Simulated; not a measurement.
## Ag: geometry relaxation (part 1 of 2)

The run: geometry relaxation of Ag (P6₃/mmc, 4 atoms in the cell). Method and program: DFT PBE, scalar-relativistic, plane waves, PAW, no spin polarisation.

The structure derives from an entry of the Crystallography Open Database. It belongs to a series of runs on one base structure; here: cell and atoms relaxed tightly for response.

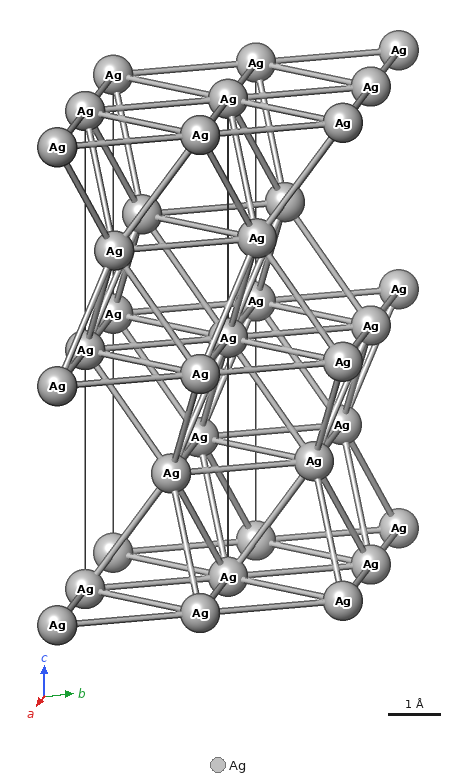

**Figure 1.** The input geometry (ball-and-stick view of the cell of the calculation, repeated 2 × 2 × 1, seen slightly off an axis).

Input file
```yaml
crystal:
  lattice:
    - [2.9368174838, 0.0, 0.0]
    - [-1.4684087419, 2.5433585472, 0.0]
    - [0.0, 0.0, 9.5635118814]
  atoms:
    - { symbol: Ag, position: [0.3333333333, 0.6666666667, 0.25] }
    - { symbol: Ag, position: [0.6666666667, 0.3333333333, 0.75] }
    - { symbol: Ag, position: [0.0, 0.0, 0.0] }
    - { symbol: Ag, position: [0.0, 0.0, 0.5] }
basis:
  ecutwfc: 420
kpoints:
  mp_grid: { grid: [18, 18, 4] }
hamiltonian:
  xc: pbe
scf:
  occupations: { method: fermi_dirac, width: 0.15 }
output:
  forces: true
  stress: true
  eigenvalues: true
relax:
  adjacent_minimum: "off"
  f_tol: 0.001
  max_steps: 60
  cell: { stress_tol: 0.01 }
```

Machine: 1 thread of Intel Xeon (Sapphire Rapids), 64 GiB of memory available, shared host.

Command:
```bash
dft run input.yaml --threads 1 --pin off --max-ram 3072MiB --backend cpu --events-out ev --progress --plain --runs-dir out
```

What the program printed
```
band count auto-derived: 47 (N_el = 76.0; filled up to band 38; 46 by the electrons, moments and atoms)
Engine: dft, x86_64-unknown-linux-gnu
Pseudopotentials: kind: paw
Pseudopotential: Ag, paw, valence charge 19, recommended cutoff 420 eV (normal), Ag.paw
Functional definition: PBE
  parameter kappa = 0.804
  parameter beta = 0.06672455060314922
  exchange = pbe_x(kappa = kappa, mu = beta*pi^2/3)
  correlation = pbe_c(beta = beta)
Crystal: 4 atoms, lattice volume = 71.434 Å³
Basis set: ecut = 420 eV, 1387 PW (Γ), exchange–correlation on 40×40×128 points (8 copies of the dense FFT grid, shifted against one another)
Bands: 47, of which v1, the nominal top of the filled ones, is band 38 counted from 1 (37 counted from 0)
Symmetry: 24 space group operations
Space group: P63/mmc (ITA 194), of the structure as read, at distance tolerance 4.1e-5 Å
k-points: 111 of 1296
Non-local potential: Ag, projectors of the file, l = 0: 3, l = 1: 2, l = 2: 2, l = 3: 1
PAW form: soft (Blöchl's): semilocal exchange-correlation on the pseudo side does not see the compensation charge
PAW one-centre angular grid: Ag, 590 points (default); XC on 64 Gauss nodes
Initial density: superposition of atomic densities (neutral atoms: chi_scale 0, normalization atom), corrected by the library's trained network
Initial wavefunctions: pseudopotential atomic-orbital guess
Functional: x = pbe(κ = 0.804, μ = 0.2195149727645171), c = pbe(β = 0.06672455060314922)
SCF iter   1: F=—  HF=-30362.244852 eV  |F-HF|=—  |Δ(HF+E_count)|=         —  Δρ=1.01e-3  dr2=2.24e-4  ethr=1.77e-3  ⟨swp⟩=5.4  Hψ=16650  notcnv=0  defer=129
preconditioner: auto → Kerker (q_TF=auto, 2.757 Å⁻¹)  [metal: Δε(μ)=0.025 eV  Ē_g=11.484 eV  σ=0.150 eV  W_gap=0.04  n_scr=26 (ndim 8)  ℏωp=29.1 eV  f_vac=0.000  D(μ)=1.13/eV (n_scr^D=4)]
SCF iter   2: F=—  HF=-30362.246561 eV  |F-HF|=—  |Δ(HF+E_count)|=   1.71e-3  Δρ=5.88e-4  dr2=7.40e-5  ethr=2.95e-7  ⟨swp⟩=2.9  Hψ=11248  notcnv=0  defer=114
SCF iter   3: F=—  HF=-30362.246670 eV  |F-HF|=—  |Δ(HF+E_count)|=   1.09e-4  Δρ=9.99e-5  dr2=7.14e-6  ethr=9.74e-8  ⟨swp⟩=2.0  Hψ=7463  notcnv=0  defer=114
SCF iter   4: F=—  HF=-30362.246672 eV  |F-HF|=—  |Δ(HF+E_count)|=   2.25e-6  Δρ=3.15e-5  dr2=6.80e-7  ethr=9.39e-9  ⟨swp⟩=2.0  Hψ=7439  notcnv=0  defer=114
SCF iter   5: F=—  HF=-30362.246672 eV  |F-HF|=—  |Δ(HF+E_count)|=   1.90e-7  Δρ=9.11e-6  dr2=1.31e-7  ethr=8.95e-10  ⟨swp⟩=2.3  Hψ=7440  notcnv=0  defer=114
SCF iter   6: F=-30362.246672 eV  HF=-30362.246672 eV  |F-HF|=6.50e-9  |Δ(HF+E_count)|=   2.43e-8  Δρ=3.31e-6  dr2=1.11e-8  ethr=1.32e-10  ⟨swp⟩=8.3  Hψ=19610  notcnv=0
SCF 1 converged in 6 iterations: F = -30362.246672 eV  dr2 = 1.11e-8
  greatest PAW one-centre occupation: 1.000 electrons in one spin orbital (limit 2), on the Ag atom at site 1 (counted from 0), in its partial waves of l = 0
relax step   1: F+E_penalty+E_count = -30362.24667225 eV  Δ(F+E_penalty+E_count) = +0.000e0 eV  max|allowed force component| = 4.626e-18 eV/Å  Δτ_max = 0.0000 Å  P = +0.049 GPa  Ω = 71.434 Å³  (6 SCF iters, dr2 threshold 1.00e-7 eV, accepted)
Crystal: 4 atoms, lattice volume = 71.508 Å³
Basis set: ecut = 420 eV, 1389 PW (Γ), exchange–correlation on 40×40×128 points (8 copies of the dense FFT grid, shifted against one another)
Initial density: handed on by an earlier stage of this run
Initial wavefunctions: those handed on with the density
iter 1 solved again at ethr=1.21e-7 eV; its pass at ethr=3.10e-3 eV (dr2=9.23e-5 eV) is discarded
SCF iter   1: F=—  HF=-30362.246978 eV  |F-HF|=—  |Δ(HF+E_count)|=         —  Δρ=1.57e-4  dr2=1.13e-5  ethr=1.21e-7  ⟨swp⟩=2.0  Hψ=20432  notcnv=0
preconditioner: auto → Kerker (q_TF=auto, 2.756 Å⁻¹)  [metal: Δε(μ)=0.024 eV  Ē_g=11.491 eV  σ=0.150 eV  W_gap=0.04  n_scr=26 (ndim 8)  ℏωp=29.1 eV  f_vac=0.000  D(μ)=1.14/eV (n_scr^D=4)]
SCF iter   2: F=—  HF=-30362.246888 eV  |F-HF|=—  |Δ(HF+E_count)|=   9.04e-5  Δρ=8.28e-5  dr2=2.42e-6  ethr=1.49e-8  ⟨swp⟩=2.4  Hψ=7682  notcnv=0
SCF iter   3: F=—  HF=-30362.246888 eV  |F-HF|=—  |Δ(HF+E_count)|=   8.73e-8  Δρ=2.42e-5  dr2=2.49e-7  ethr=3.19e-9  ⟨swp⟩=2.1  Hψ=7526  notcnv=0
SCF iter   4: F=-30362.246888 eV  HF=-30362.246888 eV  |F-HF|=3.49e-9  |Δ(HF+E_count)|=   8.20e-8  Δρ=4.97e-6  dr2=1.15e-8  ethr=3.01e-10  ⟨swp⟩=4.6  Hψ=16774  notcnv=0
SCF 2 converged in 4 iterations: F = -30362.246888 eV  dr2 = 1.15e-8
relax step   2: F+E_penalty+E_count = -30362.24688771 eV  Δ(F+E_penalty+E_count) = -2.155e-4 eV  max|allowed force component| = 4.626e-18 eV/Å  Δτ_max = 0.0000 Å  P = -0.046 GPa  Ω = 71.508 Å³  energy of the carried Pulay correction = -3.018e-5 eV  (4 SCF iters, dr2 threshold 2.29e-7 eV, accepted)
Crystal: 4 atoms, lattice volume = 71.444 Å³
iter 1 solved again at ethr=4.38e-9 eV; its pass at ethr=3.10e-3 eV (dr2=3.33e-6 eV) is discarded
SCF iter   1: F=—  HF=-30362.247006 eV  |F-HF|=—  |Δ(HF+E_count)|=         —  Δρ=8.90e-5  dr2=6.31e-6  ethr=4.38e-9  ⟨swp⟩=2.1  Hψ=20247  notcnv=0
preconditioner: auto → Kerker (q_TF=auto, 2.757 Å⁻¹)  [metal: Δε(μ)=0.024 eV  Ē_g=11.497 eV  σ=0.150 eV  W_gap=0.04  n_scr=26 (ndim 8)  ℏωp=29.1 eV  f_vac=0.000  D(μ)=1.14/eV (n_scr^D=4)]
SCF iter   2: F=—  HF=-30362.246916 eV  |F-HF|=—  |Δ(HF+E_count)|=   8.99e-5  Δρ=3.41e-5  dr2=8.18e-7  ethr=4.38e-9  ⟨swp⟩=2.0  Hψ=7528  notcnv=0
SCF iter   3: F=—  HF=-30362.246916 eV  |F-HF|=—  |Δ(HF+E_count)|=   1.79e-7  Δρ=1.49e-5  dr2=1.12e-7  ethr=1.08e-9  ⟨swp⟩=2.1  Hψ=7158  notcnv=0
SCF iter   4: F=-30362.246916 eV  HF=-30362.246916 eV  |F-HF|=8.37e-10  |Δ(HF+E_count)|=   1.57e-9  Δρ=2.50e-6  dr2=2.62e-9  ethr=8.40e-12  ⟨swp⟩=2.2  Hψ=19549  notcnv=0
SCF 3 converged in 4 iterations: F = -30362.246916 eV  dr2 = 2.62e-9
relax step   3: F+E_penalty+E_count = -30362.24691558 eV  Δ(F+E_penalty+E_count) = -2.787e-5 eV  max|allowed force component| = 4.048e-18 eV/Å  Δτ_max = 0.0000 Å  P = +0.036 GPa  Ω = 71.444 Å³  energy of the carried Pulay correction = -4.254e-6 eV  (4 SCF iters, dr2 threshold 6.39e-9 eV, accepted)
Crystal: 4 atoms, lattice volume = 71.472 Å³
iter 1 solved again at ethr=9.11e-10 eV; its pass at ethr=3.10e-3 eV (dr2=6.93e-7 eV) is discarded
SCF iter   1: F=—  HF=-30362.246996 eV  |F-HF|=—  |Δ(HF+E_count)|=         —  Δρ=3.99e-5  dr2=1.25e-6  ethr=9.11e-10  ⟨swp⟩=2.1  Hψ=20236  notcnv=0
preconditioner: auto → Kerker (q_TF=auto, 2.756 Å⁻¹)  [metal: Δε(μ)=0.024 eV  Ē_g=11.494 eV  σ=0.150 eV  W_gap=0.04  n_scr=26 (ndim 8)  ℏωp=29.1 eV  f_vac=0.000  D(μ)=1.14/eV (n_scr^D=4)]
SCF iter   2: F=—  HF=-30362.246908 eV  |F-HF|=—  |Δ(HF+E_count)|=   8.87e-5  Δρ=1.49e-5  dr2=1.54e-7  ethr=9.11e-10  ⟨swp⟩=2.0  Hψ=7524  notcnv=0
SCF iter   3: F=—  HF=-30362.246908 eV  |F-HF|=—  |Δ(HF+E_count)|=   3.61e-8  Δρ=6.48e-6  dr2=2.08e-8  ethr=2.02e-10  ⟨swp⟩=2.0  Hψ=6936  notcnv=0
SCF iter   4: F=-30362.246908 eV  HF=-30362.246908 eV  |F-HF|=1.49e-10  |Δ(HF+E_count)|=  2.55e-10  Δρ=1.13e-6  dr2=4.53e-10  ethr=5.52e-12  ⟨swp⟩=3.9  Hψ=15495  notcnv=0
SCF 4 converged in 4 iterations: F = -30362.246908 eV  dr2 = 4.53e-10
relax step   4: F+E_penalty+E_count = -30362.24690767 eV  Δ(F+E_penalty+E_count) = +7.913e-6 eV  max|allowed force component| = 1.330e-17 eV/Å  Δτ_max = 0.0000 Å  P = -0.000 GPa  Ω = 71.472 Å³  energy of the carried Pulay correction = -1.572e-5 eV  (4 SCF iters, dr2 threshold 4.19e-9 eV, accepted)
Basis set: ecut = 420 eV, 1389 PW (Γ), exchange–correlation on 40×40×144 points (8 copies of the dense FFT grid, shifted against one another)
Initial wavefunctions: pseudopotential atomic-orbital guess (no wavefunctions were taken with the density)
iter 1 solved again at ethr=8.92e-10 eV; its pass at ethr=3.10e-3 eV (dr2=6.78e-7 eV) is discarded
SCF iter   1: F=—  HF=-30362.246933 eV  |F-HF|=—  |Δ(HF+E_count)|=         —  Δρ=9.19e-6  dr2=9.06e-9  ethr=8.92e-10  ⟨swp⟩=4.1  Hψ=33815  notcnv=0
SCF iter   2: F=—  HF=-30362.246927 eV  |F-HF|=—  |Δ(HF+E_count)|=   5.72e-6  Δρ=4.78e-6  dr2=2.40e-9  ethr=1.19e-11  ⟨swp⟩=2.1  Hψ=7729  notcnv=0
SCF iter   3: F=—  HF=-30362.246927 eV  |F-HF|=—  |Δ(HF+E_count)|=   1.51e-8  Δρ=3.07e-7  dr2=3.02e-11  ethr=3.16e-12  ⟨swp⟩=2.3  Hψ=9058  notcnv=0
SCF iter   4: F=—  HF=-30362.246927 eV  |F-HF|=—  |Δ(HF+E_count)|=  4.00e-11  Δρ=1.10e-7  dr2=7.56e-12  ethr=1.00e-12  ⟨swp⟩=1.0  Hψ=5217  notcnv=0
SCF iter   5: F=-30362.246927 eV  HF=-30362.246927 eV  |F-HF|=0.00e0  |Δ(HF+E_count)|=  1.46e-11  Δρ=2.80e-8  dr2=4.45e-13  ethr=1.00e-12  ⟨swp⟩=3.9  Hψ=18850  notcnv=0
SCF 5 converged in 5 iterations: F = -30362.246927 eV  dr2 = 4.45e-13
relax step   5: F+E_penalty+E_count = -30362.24692744 eV  Δ(F+E_penalty+E_count) = -1.977e-5 eV  max|allowed force component| = 6.939e-18 eV/Å  Δτ_max = 0.0000 Å  P = -0.000 GPa  Ω = 71.472 Å³  stress off target by 1.24e-3 GPa  SCF on the basis re-selected at this cell (its energy is not comparable with the rows above)  (5 SCF iters)
```

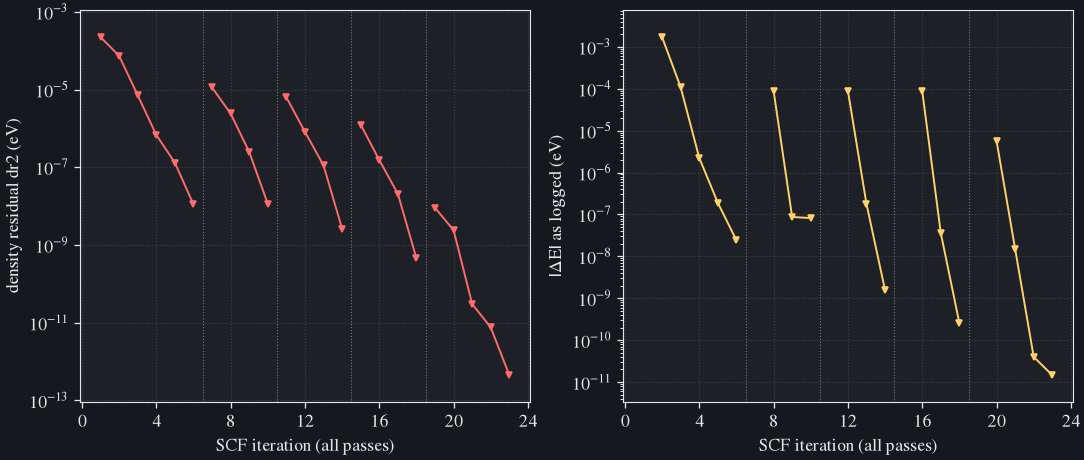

**Figure 2.** Convergence of the self-consistent field: density residual dr2 and size of the energy change against the SCF iteration. The dotted lines part the SCF passes of the relaxation: geometry steps, rejected trials and re-solves on a re-selected basis. The 5 passes take 4 to 6 iterations each, 23 in all.

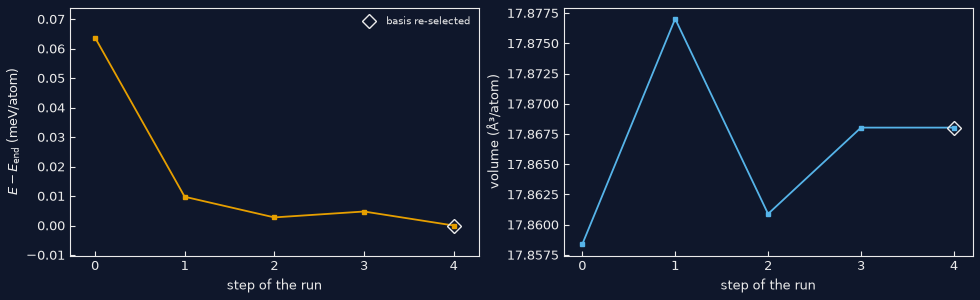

**Figure 3.** Progress of the relaxation, step by step (the first geometry is step 0 here and step 1 in the log). No atom moves by more than 0.005 Å relative to the cell. Cell: a = b 2.937 → 2.933 Å (−0.1 %), c 9.564 → 9.593 Å (+0.3 %). Volume +0.1 %. Among the contacts that change: Ag1–Ag3 2.931 → 2.936 Å. The space group stays P6_3/mmc (No. 194). The energy falls by 0.1 meV per atom in 3 geometry steps. All forces vanish by symmetry, so only the cell relaxes. The pressure goes from 0.05 to 0.00 GPa. A last SCF at the same geometry on a re-selected plane-wave basis shifts the energy by next to nothing (0.0 meV per atom). (Atoms are counted from 1 in the order of the input.)

Time and hardware: the PBE cell relaxation behind this (4 atoms in its input) took 41 s of wall time on one thread of Intel Xeon Platinum 8488C (Sapphire Rapids). The machine was shared, and the program was a development build.
